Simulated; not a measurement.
# Sr2SiS4 (P2_1/m): band structure from a Python script

Does Sr2SiS4 (P2_1/m) have a gap, and where are its band edges? A script is to give a band structure; the system is Sr2SiS4 (P2_1/m).

Computed with an electronic-structure code, driven from Python. Level of theory: DFT LDA, plane waves, PAW.

### Step 1. The system

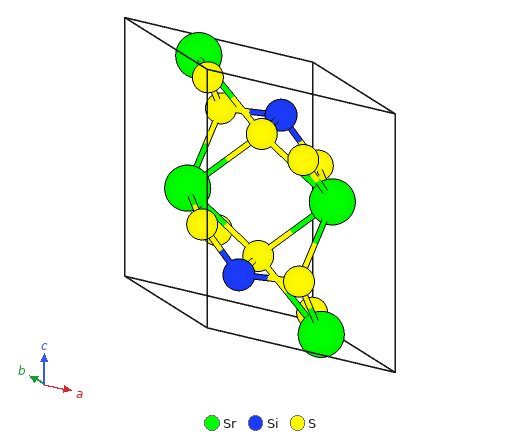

The structure that the script starts from, seen slightly off an axis (strontium green, silicon blue, sulfur yellow). Atoms on cell faces are repeated.

No structure file is read: the coordinates are typed or built in the script.

### Step 2. The script

File bands.py:

```python
"""Band structure of Sr2SiS4."""

from pathlib import Path
import logging
import sys

import dft
import numpy as np
from pymatgen.core import Lattice, Structure
from pymatgen.io.ase import AseAtomsAdaptor

logging.basicConfig(stream=sys.stdout, format="%(name)s: %(message)s")
logger = logging.getLogger("dft_job")
logger.setLevel(logging.INFO)


def main() -> None:
    pmg_structure = Structure(
        Lattice([[6.608739, 0.0, 0.0], [0.0, 6.659542, 0.0], [-2.582748, 0.0, 7.84823]]),
        ["Sr", "Sr", "Sr", "Sr", "Si", "Si", "S", "S", "S", "S", "S", "S", "S", "S"],
        [
            [0.283671, 0.75, 0.951809],
            [0.716329, 0.25, 0.048191],
            [0.22483, 0.75, 0.429264],
            [0.77517, 0.25, 0.570736],
            [0.721301, 0.75, 0.796846],
            [0.278699, 0.25, 0.203154],
            [0.886453, 0.75, 0.061576],
            [0.113547, 0.25, 0.938424],
            [0.9169, 0.75, 0.635668],
            [0.0831, 0.25, 0.364332],
            [0.510384, 0.501967, 0.737248],
            [0.489616, 0.001967, 0.262752],
            [0.489616, 0.498033, 0.262752],
            [0.510384, 0.998033, 0.737248],
        ],
    )
    system = dft.Crystal.from_ase(AseAtomsAdaptor.get_atoms(pmg_structure))

    # high-symmetry points in fractions of the reciprocal vectors
    path = [
        ("G", (0.0, 0.0, 0.0)),
        ("Z", (0.0, 0.5, 0.0)),
        ("D", (0.0, 0.5, 0.5)),
        ("B", (0.0, 0.0, 0.5)),
        ("G", (0.0, 0.0, 0.0)),
    ]
    base = (
        system.calculation()
        .functional("lda")
        .pseudopotentials("paw")
        .basis(420)
        .kpoints(4)
        .occupations(dft.OccupationsMethod.METHFESSEL_PAXTON)
        .band_structure([point for _, point in path], intervals=8)
        .scf(extra_bands=8)
        .populations()
    )
    outcome = base.run()
    report = outcome.report

    logger.info("%-22s %14.5f eV" % ("F = E - TS", report["free_energy_ev"]))
    logger.info("%-22s %14.5f eV" % ("E", report["internal_energy_ev"]))
    logger.info("%-22s %14.5f eV" % ("Harris-Foulkes", report["harris_foulkes_ev"]))
    logger.info("%-22s %14.5f eV" % ("Fermi level", report["fermi_energy_ev"]))

    files = Path(outcome.write_results("tables"))
    print((files / "populations.tsv").read_text())

    bands = outcome.band_structure()
    fermi = bands.fermi_energy_ev
    logger.info(f"zero of the bands: {fermi:.3f} eV, the Fermi level found on the SCF mesh")
    for spin, channel in enumerate(bands.channels):
        levels = channel.eigenvalues_ev - fermi
        crossing = [b for b in range(levels.shape[1]) if levels[:, b].min() < 0 < levels[:, b].max()]
        print(f"channel {spin}: bands that cross the Fermi level on this path:", [b + 1 for b in crossing] or "none")
        shown = crossing or sorted(np.argsort(np.abs(levels).min(axis=0))[:2])
        for k, row in zip(bands.kpoints_frac, levels[:, shown]):
            print(f"{k[0]:7.3f} {k[1]:7.3f} {k[2]:7.3f}  ", " ".join(f"{e:8.3f}" for e in row))


if __name__ == "__main__":
    main()
```

### Step 3. Launch

Command:

```bash
$ python bands.py
```

The log of the run:

```text
dft_job: F = E - TS               -21973.59651 eV
dft_job: E                        -21973.59651 eV
dft_job: Harris-Foulkes           -21973.59651 eV
dft_job: Fermi level                   6.67572 eV
# site	symbol	l	j	q
# orbitals = lowdin
# n_electrons = 96.000000
# spilling = 0.015715
0	Sr	0_4S	-	1.984570
0	Sr	0_5S	-	0.413342
0	Sr	1_4P	-	5.991869
1	Sr	0_4S	-	1.984570
1	Sr	0_5S	-	0.413342
1	Sr	1_4P	-	5.991869
2	Sr	0_4S	-	1.987045
2	Sr	0_5S	-	0.404258
2	Sr	1_4P	-	5.990087
3	Sr	0_4S	-	1.987045
3	Sr	0_5S	-	0.404258
3	Sr	1_4P	-	5.990087
4	Si	0_3S	-	1.056261
4	Si	1_3P	-	2.330341
5	Si	0_3S	-	1.056261
5	Si	1_3P	-	2.330341
6	S	0_3S	-	1.761941
6	S	1_3P	-	5.004855
7	S	0_3S	-	1.761941
7	S	1_3P	-	5.004855
8	S	0_3S	-	1.755867
8	S	1_3P	-	5.038126
9	S	0_3S	-	1.755867
9	S	1_3P	-	5.038126
10	S	0_3S	-	1.775339
10	S	1_3P	-	4.988213
11	S	0_3S	-	1.775339
11	S	1_3P	-	4.988213
12	S	0_3S	-	1.775339
12	S	1_3P	-	4.988213
13	S	0_3S	-	1.775339
13	S	1_3P	-	4.988213
dft_job: zero of the bands: 6.676 eV, the Fermi level found on the SCF mesh
channel 0: bands that cross the Fermi level on this path: none
  0.000   0.000   0.000     -1.600   -1.382
  0.000   0.063   0.000     -1.650   -1.414
  0.000   0.125   0.000     -1.793   -1.496
  0.000   0.188   0.000     -1.878   -1.597
  0.000   0.250   0.000     -1.864   -1.682
  0.000   0.313   0.000     -1.834   -1.727
  0.000   0.375   0.000     -1.805   -1.744
  0.000   0.438   0.000     -1.780   -1.753
  0.000   0.500   0.000     -1.763   -1.763
  0.000   0.500   0.062     -1.765   -1.765
  0.000   0.500   0.125     -1.772   -1.772
  0.000   0.500   0.188     -1.782   -1.782
  0.000   0.500   0.250     -1.797   -1.797
  0.000   0.500   0.313     -1.814   -1.814
  0.000   0.500   0.375     -1.832   -1.832
  0.000   0.500   0.438     -1.849   -1.849
  0.000   0.500   0.500     -1.856   -1.856
  0.000   0.438   0.500     -1.855   -1.842
  0.000   0.375   0.500     -1.829   -1.828
  0.000   0.313   0.500     -1.820   -1.789
  0.000   0.250   0.500     -1.815   -1.738
  0.000   0.188   0.500     -1.803   -1.674
  0.000   0.125   0.500     -1.753   -1.596
  0.000   0.062   0.500     -1.680   -1.520
  0.000   0.000   0.500     -1.647   -1.488
  0.000   0.000   0.438     -1.649   -1.486
  0.000   0.000   0.375     -1.656   -1.479
  0.000   0.000   0.313     -1.664   -1.467
  0.000   0.000   0.250     -1.667   -1.449
  0.000   0.000   0.187     -1.643   -1.427
  0.000   0.000   0.125     -1.619   -1.405
  0.000   0.000   0.063     -1.604   -1.388
  0.000   0.000   0.000     -1.600   -1.382
```

It took 64 s on 1 thread of Arm Neoverse V2, shared host; peak memory 0.89 GiB.

### Step 4. The run's own record

The report of the run holds:

```csv
item,value
SCF cycles in all,7
k-points solved,30
plane waves,6751
bands,56
valence electrons,96
free energy (eV),-21973.59651
Fermi level (eV),6.676
"lowest empty less highest filled level on the mesh, by band count (eV)",2.763
```

### Step 5. Bands along the path

The run's results hold a band table, bands.tsv.

bands.tsv at the labelled points (eV, zero at the valence-band top; the bands nearest the gap):

```
point  band 45  band 46  band 47  band 48  band 49  band 50  band 51  band 52
    Γ    -0.50    -0.34    -0.22     0.00     3.14     3.43     3.53     3.84
    Z    -0.81    -0.81    -0.38    -0.38     3.60     3.60     4.04     4.04
    D    -0.58    -0.58    -0.47    -0.47     3.68     3.68     3.98     3.98
    B    -0.62    -0.47    -0.27    -0.11     3.39     3.64     3.69     3.85
    Γ    -0.50    -0.34    -0.22     0.00     3.14     3.43     3.53     3.84
```

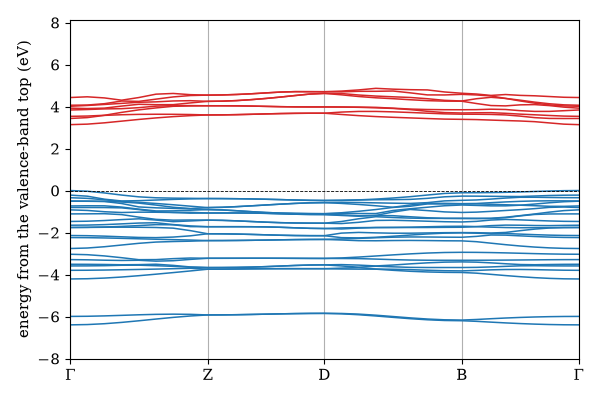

Bands along the path; filled bands blue, empty bands red. Deeper bands lie below the window drawn.

### Step 6. Summary of results

```
                       quantity                                value
                    free energy  -21973.5965 eV (-1569.5426 eV/atom)
                gap on the path                      3.14 eV, direct
valence top / conduction bottom                          at Γ / at Γ
```

What this shows: The path gives a gap of 3.14 eV, direct (valence top at Γ, conduction bottom at Γ); points off the path could narrow it. The run's own mesh gives a smaller gap, 2.76 eV, so an edge lies off the path. Gaps at this rung are as a rule too small against experiment. What to keep in mind:
- The computed bands are complete only to about 2.9 eV above the Fermi level.
- The zero of the levels is a convention of the potentials, so an absolute Fermi energy is no work function.
- In a crystal with a gap the Fermi level's place inside it depends on smearing and mesh.
- The structure comes from a database of computed cells and needn't be a stable or known phase.
- Gaps and levels are Kohn-Sham values on a finite set of k-points, without spin-orbit coupling.
